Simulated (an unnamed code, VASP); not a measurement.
## HgBr (Kuzminite): VASP beside the unnamed code

One calculation is typed for both programs; each brings its own data sets and cutoff. How far apart do they land? The cell comes out of the VASP series on this material, whose earlier steps may have relaxed, scaled or displaced it; both programs get it as it stands.

Calculated with the unnamed code; plane waves, with VASP 6.6.1 beside it; relaxation of cell and atoms at LDA.

## (1) Set-up

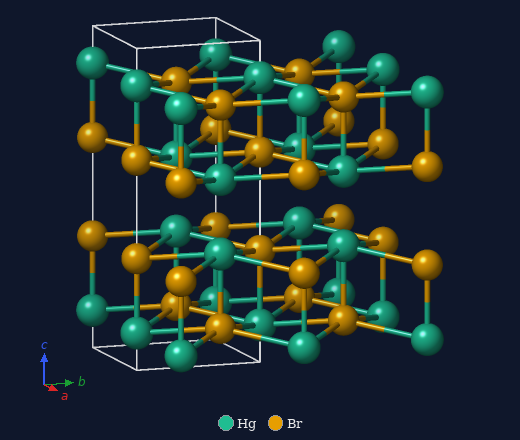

Start, viewed slightly off an axis; mercury teal, bromine orange. 2×2×1 cells are drawn. This picture shows the conventional cell, with its axes. Some periodic images of atoms are drawn too.

## (2) the unnamed code: relaxation of cell and atoms, LDA

The unnamed code runs on its default PAW (the set named soft_2) files.

The relaxed volume is the usual yardstick between codes: its relative difference is about their pressure difference at one cell divided by the bulk modulus.

input.yaml reads:

```yaml
crystal:
  lattice:
    - [-2.2274781081, 2.2274781081, 5.5745601751]
    - [2.2274781081, -2.2274781081, 5.5745601751]
    - [2.2274781081, 2.2274781081, -5.5745601751]
  atoms:
    - { symbol: Hg, position: [0.8844134644, 0.8844134644, 0.0] }
    - { symbol: Hg, position: [0.1155865356, 0.1155865356, 0.0] }
    - { symbol: Br, position: [0.653022575, 0.653022575, 0.0] }
    - { symbol: Br, position: [0.346977425, 0.346977425, 0.0] }
hamiltonian:
  xc: lda
  pseudopotentials: { kind: paw }
kpoints:
  mp_grid: { grid: [6, 6, 6] }
scf:
  occupations: { method: gaussian, width: 0.03 }
relax:
  f_tol: 0.01
  max_steps: 60
  cell: { stress_tol: 0.05 }
output:
  forces: true
  stress: true
  write_density: true
  write_potential: true
  elf: true
  volumetric_format: npy
```

Started as:

```bash
dft run input.yaml --threads 4 --pin off --max-ram 9216MiB --backend cpu --events-out ev --progress --plain --runs-dir out
```

Numbers of over 12 decimals in the logs are rounded to 6 here.

The log of the run:

```text
Engine: dft, aarch64-unknown-linux-gnu
Pseudopotentials: kind: paw
Pseudopotential: Hg, paw, valence charge 20, recommended cutoff 420 eV (normal), Hg.paw
Pseudopotential: Br, paw, valence charge 7, recommended cutoff 420 eV (normal), Br.paw
Functional definition: SPW92
  exchange = slater_x
  correlation = pw_c
Crystal: 4 atoms, lattice volume = 110.636 Å³
Basis set: ecut = 420 eV, 2155 PW (Γ)
Bands: 33, of which v1, the nominal top of the filled ones, is band 27 counted from 1 (26 counted from 0)
Symmetry: 16 space group operations
Space group: I4/mmm (ITA 139), of the structure as read, at distance tolerance 4.8e-5 Å
k-points: 30 of 216
Non-local potential: Hg, projectors of the file, l = 0: 3, l = 1: 2, l = 2: 2, l = 3: 1
Non-local potential: Br, projectors of the file, l = 0: 2, l = 1: 2, l = 2: 2
PAW form: soft (Blöchl's): semilocal exchange-correlation on the pseudo side does not see the compensation charge
PAW frozen core: Hg, regenerated for the run's functional, and the local potential with it (the file was generated under x = pbe(κ = 0.804, μ = 0.219515), c = pbe(β = 0.066725))
PAW frozen core: Br, regenerated for the run's functional, and the local potential with it (the file was generated under x = pbe(κ = 0.804, μ = 0.219515), c = pbe(β = 0.066725))
PAW one-centre angular grid: Hg, 590 points (default); XC on 64 Gauss nodes
PAW one-centre angular grid: Br, 110 points (default); XC on 64 Gauss nodes
Initial density: superposition of atomic densities (neutral atoms: chi_scale 0, normalization atom), corrected by the library's trained network
Initial wavefunctions: pseudopotential atomic-orbital guess
Functional: x = slater, c = lda
SCF iter   1: F=—  HF=-32434.056052 eV  |F-HF|=—  |Δ(HF+E_count)|=         —  Δρ=4.56e-3  dr2=1.76e-2  ethr=1.77e-3  ⟨swp⟩=7.1  Hψ=4398  notcnv=0  defer=1
preconditioner: auto → Resta (q_TF=auto, 2.421 Å⁻¹)  ε∞=5.1  [insulator: Δε(μ)=1.400 eV  Ē_g=10.735 eV  σ=0.030 eV  W_gap=1.00  n_scr=32 (ndim 8)  ℏωp=21.8 eV  f_vac=0.053  D(μ)=0.00/eV (n_scr^D=0)  ε∞_Penn≈5.1]
SCF iter   2: F=—  HF=-32434.053288 eV  |F-HF|=—  |Δ(HF+E_count)|=   2.76e-3  Δρ=2.44e-3  dr2=5.27e-3  ethr=3.27e-5  ⟨swp⟩=2.0  Hψ=1810  notcnv=0  defer=26
SCF iter   3: F=—  HF=-32434.051840 eV  |F-HF|=—  |Δ(HF+E_count)|=   1.45e-3  Δρ=4.88e-4  dr2=2.60e-4  ethr=9.76e-6  ⟨swp⟩=2.2  Hψ=1253  notcnv=0  defer=26
SCF iter   4: F=—  HF=-32434.051826 eV  |F-HF|=—  |Δ(HF+E_count)|=   1.38e-5  Δρ=1.50e-4  dr2=2.60e-5  ethr=4.81e-7  ⟨swp⟩=2.6  Hψ=1576  notcnv=0  defer=26
SCF iter   5: F=—  HF=-32434.051899 eV  |F-HF|=—  |Δ(HF+E_count)|=   7.29e-5  Δρ=3.53e-5  dr2=2.14e-6  ethr=4.82e-8  ⟨swp⟩=2.0  Hψ=1411  notcnv=0  defer=26
SCF iter   6: F=—  HF=-32434.051899 eV  |F-HF|=—  |Δ(HF+E_count)|=   2.32e-7  Δρ=1.33e-5  dr2=2.08e-7  ethr=3.96e-9  ⟨swp⟩=2.0  Hψ=1466  notcnv=0  defer=26
SCF iter   7: F=-32434.051899 eV  HF=-32434.051899 eV  |F-HF|=1.48e-9  |Δ(HF+E_count)|=   3.95e-8  Δρ=2.21e-6  dr2=6.33e-9  ethr=1.85e-10  ⟨swp⟩=9.0  Hψ=6670  notcnv=0
SCF 1 converged in 7 iterations: F = -32434.051899 eV  dr2 = 6.33e-9
  greatest PAW one-centre occupation: 1.000 electrons in one spin orbital (limit 2), on the Hg atom at site 1 (counted from 0), in its partial waves of l = 0
relax step   1: F+E_penalty+E_count = -32434.05189908 eV  Δ(F+E_penalty+E_count) = +0.000e0 eV  max|allowed force component| = 8.223e-2 eV/Å  Δτ_max = 0.0000 Å  P = -0.507 GPa  Ω = 110.636 Å³  (7 SCF iters, dr2 threshold 1.00e-7 eV, accepted)
[...]
relax step   2: F+E_penalty+E_count = -32434.05302569 eV  Δ(F+E_penalty+E_count) = -1.127e-3 eV  max|allowed force component| = 1.912e-1 eV/Å  Δτ_max = 0.0122 Å  P = +0.323 GPa  Ω = 109.570 Å³  energy of the carried Pulay correction = +2.151e-4 eV  (5 SCF iters, dr2 threshold 4.00e-7 eV, accepted)
[...]
relax step   3: F+E_penalty+E_count = -32434.05497572 eV  Δ(F+E_penalty+E_count) = -1.950e-3 eV  max|allowed force component| = 1.731e-2 eV/Å  Δτ_max = 0.0109 Å  P = +0.030 GPa  Ω = 109.922 Å³  energy of the carried Pulay correction = +1.439e-4 eV  (4 SCF iters, dr2 threshold 4.00e-7 eV, accepted)
[...]
relax step   4: F+E_penalty+E_count = -32434.05501517 eV  Δ(F+E_penalty+E_count) = -3.945e-5 eV  max|allowed force component| = 1.793e-3 eV/Å  Δτ_max = 0.0046 Å  P = -0.033 GPa  Ω = 110.286 Å³  energy of the carried Pulay correction = +7.045e-5 eV  (5 SCF iters, dr2 threshold 1.87e-8 eV, accepted)
[...]
relax step   5: F+E_penalty+E_count = -32434.05505912 eV  Δ(F+E_penalty+E_count) = -4.394e-5 eV  max|allowed force component| = 3.287e-3 eV/Å  Δτ_max = 0.0030 Å  P = -0.005 GPa  Ω = 110.302 Å³  energy of the carried Pulay correction = +6.721e-5 eV  (4 SCF iters, dr2 threshold 2.91e-8 eV, accepted)
[...]
relax step   6: F+E_penalty+E_count = -32434.05496815 eV  Δ(F+E_penalty+E_count) = +9.097e-5 eV  max|allowed force component| = 3.284e-3 eV/Å  Δτ_max = 0.0000 Å  P = -0.004 GPa  Ω = 110.302 Å³  stress off target by 7.78e-3 GPa  SCF on the basis re-selected at this cell (its energy is not comparable with the rows above)  (5 SCF iters)
basis re-selected at this cell: Δ(F+E_penalty+E_count) = +9.097e-5 eV, ΔP = +0.001 GPa vs the last step (what re-selecting the basis moved, of the pressure what is left beyond the Pulay correction that the steps carried, after the strain that the cell walked since its last selection, with what the two solves' SCF thresholds leave and, on support functions, any second-order correction that the steps lacked; it is no m [...]
SCF converged after 5 iterations
Free energy (F): -32434.054968 eV
Harris-Foulkes:  -32434.054968 eV  (|F-HF|=3.64e-12)
Internal energy: -32434.054968 eV  (E = F + TS)
E sigma→0 (E₀):  -32434.054968 eV
Fermi energy:    7.868509 eV
--- Per-component energies (eV) ---
  E_band       = -1023.242549
  E_kinetic    = 1476.116097
  E_local      = -7261.347527  (includes V_loc(G=0)·N_el)
  E_nonlocal   = 305.735170
  E_hartree    = 3054.691815
  E_xc         = -959.080766
  E_vxc        = -732.126505  (∫ρ·V_xc dr)
  E_paw        = -23632.829133  (= ΣΔE_a)
  E_vpaw       = -921.005250  (= ΣTr[D̂ρ^β])
  E_aug_tail   = 0.001743  (compensation charges beyond the density's cutoff)
  E_ewald      = -5418.907577
  E_core_change = 1.565208  (= ΣΔE_core)
  E_smearing   = -0.000000  (= −TS)
  E_closure    = 0.000000  (closes the sum)
  Σ components = -32434.054968   (vs F -32434.054968, Δ=0.00e0)
--- Forces (eV/Å), atoms counted from 1 ---
  atom   1  Hg     0.00000000     0.00000000    -0.00328443
  atom   2  Hg     0.00000000    -0.00000000     0.00328443
  atom   3  Br     0.00000000     0.00000000     0.00169056
  atom   4  Br     0.00000000     0.00000000    -0.00169056
  max |Σ_I F_I| component: 8.67e-19 eV/Å
--- Stress (GPa, compression-positive) ---
       -0.007777      -0.000000       0.000000
       -0.000000      -0.007777      -0.000000
        0.000000       0.000000       0.002598
  P = ⅓ Tr σ = -0.0043 GPa (-0.043 kbar)
--- Band table (eV; the first three rows and the last of 30) ---
  k-point 0: bands = [... 23 lower, 5.0080, 5.0080, 5.4453, 5.4453, 9.8946, 12.9719, 12.9719, 13.7296, ... 2 higher]
  k-point 1: bands = [... 23 lower, 4.8292, 5.3211, 5.9844, 6.5051, 10.1179, 11.2047, 12.2005, 14.0084, ... 2 higher]
  k-point 2: bands = [... 23 lower, 4.4626, 4.9886, 5.6827, 6.2855, 10.1975, 11.7952, 12.1401, 13.3209, ... 2 higher]
  k-point 29: bands = [... 23 lower, 4.4224, 5.7649, 5.7649, 6.1470, 9.2478, 11.9283, 13.2248, 14.4860, ... 2 higher]
--- Relaxed structure (5 steps of the walk, 5 accepted, 1 SCFs on fresh bases) ---
  F+E_penalty+E_count = -32434.05496815 eV   max|allowed force component| = 3.284e-3 eV/Å   (the final SCF, on the basis selected at the relaxed cell)
  cell:  # Å, volume = 110.3022 Å³
    - [-2.231117, 2.231117, 5.539613]
    - [2.231117, -2.231117, 5.539613]
    - [2.231117, 2.231117, -5.539613]
  atoms:
    - { symbol: Hg, position: [0.884516, 0.884516, 0] }
    - { symbol: Hg, position: [0.115484, 0.115484, 0] }
    - { symbol: Br, position: [0.653287, 0.653287, 0] }
    - { symbol: Br, position: [0.346713, 0.346713, 0] }
```

Run time: 9.2 s. Hardware: 4 threads of Arm Neoverse V2, shared host; peak memory 0.46 GiB; 32 s of CPU time.

## (3) VASP: relaxation of cell and atoms, LDA

The same cell, functional (in two slightly different forms), mesh and smearing now go to VASP, with its own data sets and cutoff.

Lines of VASP's logs that name or quote its potential files are left out.

INCAR reads:

```
SYSTEM = HgBr
PREC = Accurate
ENCUT = 450
EDIFF = 1E-07
NELM = 100
ISMEAR = 0
SIGMA = 0.03
LREAL = .FALSE.
ALGO = Normal
GGA = CA
NBANDS = 25
LORBIT = 11
LWAVE = .FALSE.
LCHARG = .FALSE.
KPAR = 4
IBRION = 2
NSW = 50
ISIF = 3
EDIFFG = -0.002
```

POSCAR reads:

```
HgBr
1.0
   -2.2274781081      2.2274781081      5.5745601751
    2.2274781081     -2.2274781081      5.5745601751
    2.2274781081      2.2274781081     -5.5745601751
Hg Br
2 2
Direct
    0.8844134644      0.8844134644      0.0000000000
    0.1155865356      0.1155865356      0.0000000000
    0.6530225750      0.6530225750      0.0000000000
    0.3469774250      0.3469774250      0.0000000000
```

KPOINTS reads:

```
Automatic mesh
0
Gamma
6 6 6
0 0 0
```

The projector-augmented-wave data sets are Hg and Br (LDA family, release 64).

Started as:

```bash
mpirun -np 4 vasp_std
```

The log of the run:

```text
[banner, memory and clock lines left out]
running    4 mpi-ranks, on    1 nodes
 distrk:  each k-point on    1 cores,    4 groups
 distr:  one band on    1 cores,    1 groups

 POSCAR found type information on POSCAR HgBr
 POSCAR found :  2 types and       4 ions
 LDA part: xc-table for (Slater(with rela. corr.)+CA(PZ))
 , standard interpolation
 POSCAR, INCAR and KPOINTS ok, starting setup
 FFT: planning ... GRIDC
 FFT: planning ... GRID_SOFT
 FFT: planning ... GRID
 WAVECAR not read
 entering main loop
       N       E                     dE             d eps       ncg     rms          rms(c)
DAV:   1     0.256432796254E+03    0.25643E+03   -0.16531E+04  1500   0.122E+03
DAV:   2     0.666247581955E+01   -0.24977E+03   -0.24146E+03  1737   0.306E+02
DAV:   3    -0.812205064800E+01   -0.14785E+02   -0.14728E+02  1798   0.728E+01
DAV:   4    -0.824999394426E+01   -0.12794E+00   -0.12783E+00  1631   0.679E+00
DAV:   5    -0.825079614002E+01   -0.80220E-03   -0.80213E-03  1822   0.553E-01    0.984E+00
DAV:   6    -0.772179844106E+01    0.52900E+00   -0.99433E-01  1921   0.121E+01    0.725E+00
DAV:   7    -0.769229242374E+01    0.29506E-01   -0.45193E-01  1588   0.406E+00    0.294E+00
DAV:   8    -0.768578056811E+01    0.65119E-02   -0.85666E-02  1605   0.298E+00    0.441E-01
DAV:   9    -0.768405250038E+01    0.17281E-02   -0.10917E-02  1659   0.124E+00    0.135E-01
DAV:  10    -0.768398368279E+01    0.68818E-04   -0.76192E-04  1695   0.214E-01    0.485E-02
DAV:  11    -0.768397397667E+01    0.97061E-05   -0.17588E-04  1677   0.115E-01    0.308E-02
DAV:  12    -0.768397202413E+01    0.19525E-05   -0.26057E-05  1605   0.313E-02    0.127E-02
DAV:  13    -0.768397150764E+01    0.51649E-06   -0.28403E-06  1622   0.138E-02    0.476E-03
DAV:  14    -0.768397140368E+01    0.10396E-06   -0.90664E-07  1729   0.773E-03    0.882E-04
DAV:  15    -0.768397139644E+01    0.72364E-08   -0.12527E-07   887   0.320E-03
   1 F= -.76839714E+01 E0= -.76839714E+01  d E =-.768397E+01
[...]
2 F= -.76839735E+01 E0= -.76839735E+01  d E =-.214989E-05
[...]
3 F= -.76839736E+01 E0= -.76839736E+01  d E =-.219448E-05
 curvature:  -0.30 expect dE=-0.617E-06 dE for cont linesearch -0.428E-07
 ZBRENT: interpolating
 opt :   0.6813  next Energy=    -7.683974 (dE=-0.224E-05)
 bond charge predicted
       N       E                     dE             d eps       ncg     rms          rms(c)
DAV:   1    -0.768397430546E+01   -0.67590E-06   -0.16607E-05  1582   0.364E-02    0.645E-03
DAV:   2    -0.768397358767E+01    0.71780E-06   -0.18283E-06  1537   0.139E-02    0.217E-03
DAV:   3    -0.768397351386E+01    0.73810E-07   -0.21800E-07   812   0.350E-03
   4 F= -.76839735E+01 E0= -.76839735E+01  d E =-.211742E-05
 curvature:  -0.34 expect dE=-0.478E-06 dE for cont linesearch -0.132E-07
 trial: gam= 0.19508 g(F)=  0.138E-06 g(S)=  0.127E-05 ort = 0.438E-06 (trialstep = 0.936E+00)
 search vector abs. value=  0.176E-05
 reached required accuracy - stopping structural energy minimisation
```

From OUTCAR (step 3):

```text
ion  position               nearest neighbor table
   1  0.884  0.884  0.000-   2 2.58   3 2.58   4 3.18   4 3.18   4 3.18   4 3.18
   2  0.116  0.116  0.000-   1 2.58   4 2.58   3 3.18   3 3.18   3 3.18   3 3.18
   3  0.653  0.653  0.000-   1 2.58   2 3.18   2 3.18   2 3.18   2 3.18
   4  0.347  0.347  0.000-   2 2.58   1 3.18   1 3.18   1 3.18   1 3.18

  LATTYP: Found a body centered tetragonal cell.
 ALAT       =     4.4549562162
 C/A-ratio  =     2.5026329798

 Subroutine GETGRP returns: Found 16 space group operations
 (whereof 16 operations were pure point group operations)

The static configuration has the point symmetry D_4h.

 Found     30 irreducible k-points:

   k-points           NKPTS =     30   k-points in BZ     NKDIM =     30   number of bands    NBANDS=     25

   dimension x,y,z NGX =    48 NGY =   48 NGZ =   48
   dimension x,y,z NGXF=    96 NGYF=   96 NGZF=   96

   ENCUT  =  450.0 eV  33.07 Ry    5.75 a.u.  11.08 11.08 11.08*2*pi/ulx,y,z

   NELECT =      38.0000    total number of electrons

 k-points in reciprocal lattice and weights: Automatic mesh
   0.00000000  0.00000000  0.00000000       0.005
   0.16666667  0.00000000 -0.00000000       0.037
   0.33333333  0.00000000 -0.00000000       0.037
   0.50000000  0.00000000  0.00000000       0.019
   0.16666667  0.16666667  0.00000000       0.037
   0.33333333  0.16666667  0.00000000       0.074
   0.50000000  0.16666667 -0.00000000       0.074
  -0.33333333  0.16666667  0.00000000       0.074
  -0.16666667  0.16666667  0.00000000       0.019
[...]
-0.33333333 -0.33333333  0.33333333       0.009
   0.50000000  0.50000000  0.50000000       0.005

 average (electrostatic) potential at core
       1 -41.5644       2 -41.5644       3 -70.0772       4 -70.0772

 E-fermi :   1.1213

 k-point     1 :       0.0000    0.0000    0.0000
  band No.  band energies     occupation
    ...
     15      -2.2638      2.00000
     16      -1.1650      2.00000
     17      -1.1650      2.00000
     18      -0.7219      2.00000
     19      -0.7219      2.00000
     20       3.6306      0.00000
     21       6.8782      0.00000
     22       6.8782      0.00000
     23       7.5526      0.00000
     24       7.5688      0.00000
    ...

 k-point     2 :       0.1667    0.0000   -0.0000
  band No.  band energies     occupation
    ...
     15      -1.9405      2.00000
     16      -1.0338      2.00000
     17      -0.7765      2.00000
     18      -0.5484      2.00000
     19      -0.0159      2.00000
     20       3.5344      0.00000
     21       5.4916      0.00000
     22       6.4747      0.00000
     23       7.5517      0.00000
     24       8.1598      0.00000
    ...

 k-point     3 :       0.3333    0.0000   -0.0000
  band No.  band energies     occupation
    ...
     15      -1.2050      2.00000
     16      -0.6877      2.00000
     17      -0.3229      2.00000
     18      -0.2821      2.00000
     19       0.8253      2.00000
     20       3.4840      0.00000
     21       4.3259      0.00000
     22       5.9476      0.00000
     23       6.6598      0.00000
     24       8.1722      0.00000
    ...

  Total        0.0049641      0.0049641     -0.0074634      0.0000000      0.0000000      0.0000000
  in kB        0.0718673      0.0718673     -0.1080507      0.0000000      0.0000000      0.0000000
  external PRESSURE =       0.0118946 kB  Pullay stress =       0.0000000 kB

  energy-cutoff  :      450.00
  volume of cell :      110.67
      direct lattice vectors                 reciprocal lattice vectors
    -2.227698686  2.227698686  5.575059819     0.000000000  0.224446871  0.089685136
     2.227698686 -2.227698686  5.575059819     0.224446871  0.000000000  0.089685136
     2.227698686  2.227698686 -5.575059819     0.224446871  0.224446871  0.000000000

 POSITION                                       TOTAL-FORCE (eV/Angst)
 -----------------------------------------------------------------------------------
      0.00000      0.00000      9.86130        -0.000000     -0.000000      0.000262
      0.00000      0.00000      1.28882        -0.000000     -0.000000     -0.000262
      0.00000      0.00000      7.28128         0.000000      0.000000      0.001166
      0.00000      0.00000      3.86884         0.000000      0.000000     -0.001166
 -----------------------------------------------------------------------------------
    total drift:                               -0.000000      0.000000      0.000000

  FREE ENERGIE OF THE ION-ELECTRON SYSTEM (eV)
  ---------------------------------------------------
  free  energy   TOTEN  =        -7.6839735139 eV

  energy  without entropy=       -7.6839735139  energy(sigma->0) =       -7.68397351

 reached required accuracy - stopping structural energy minimisation

 total charge
# of ion       s       p       d       tot
------------------------------------------
    1        0.806   0.277   9.371  10.454
    2        0.806   0.277   9.371  10.454
    3        1.623   3.180   0.021   4.825
    4        1.623   3.180   0.021   4.825
--------------------------------------------------
tot          4.859   6.915  18.783  30.557

[... 3 further parts left out ...]
```

CONTCAR:

```
HgBr
   1.00000000000000
    -2.2276986862415122    2.2276986862415122    5.5750598188097751
     2.2276986862415122   -2.2276986862415122    5.5750598188097751
     2.2276986862415122    2.2276986862415122   -5.5750598188097751
  Hg              Br
     2     2
Direct
     0.8844124121067095    0.8844124121067095    0.0000000000000000
     0.1155875878932905    0.1155875878932905    0.0000000000000000
     0.6530222008564712    0.6530222008564712    0.0000000000000000
     0.3469777991435288    0.3469777991435288    0.0000000000000000
```

## (4) Side by side

Known differences besides the PAW data sets themselves: the two LDA forms differ slightly; both relaxations stop at a tolerance, which leaves soft axes loose, and VASP keeps its plane-wave basis; the data sets hold 54 valence electrons in the unnamed code (default PAW (the set named soft_2) files) and 38 in VASP; the cutoff is 420 eV in the unnamed code and 450 eV in VASP; the unnamed code makes its cores anew for this functional, VASP keeps those of its LDA data sets; the unnamed code adds a Pulay correction to the stress that steers its cell, VASP none. Total energies have different zeros and are not compared.

The two programs side by side:

```tsv
quantity	unnamed code	VASP	difference
volume (Å³)	110.30	110.67	-0.33 %
edge a after relaxation, in the typed setting (Å)	6.375	6.404	-0.44 %
```

The walks stopped with 0.00 GPa left in the unnamed code and 0.00 GPa in VASP; each walk ends within a tolerance, so the volume difference is uncertain by about these residues over the bulk modulus, most in soft cells.

## (5) Summary of results

| Quantity | Value |
| --- | --- |
| difference in edge a after relaxation, in the typed setting (relaxation of cell and atoms, LDA) | -0.44 % |

**Reading.** The difference in edge a after relaxation, in the typed setting is -0.44 % (relaxation of cell and atoms, LDA), within the 1.2 % picked in this series as the mark of a large difference, as far as the stopping tolerances let one tell. How closely two codes agree says nothing of how well the functional describes the real material.

[Lines on the potential files, build, host, timing and source positions are cut from VASP's logs without a mark.]

[Logs are printed without paths, hosts, clocks, repeated set-up lines and the standing remarks that a program may print on its own settings, such as how far it seeks lower states.]

[Hosts, paths, dates, database ids (printed as entryN), source tags and the programs' standing remarks are cut or masked in the printed files.]
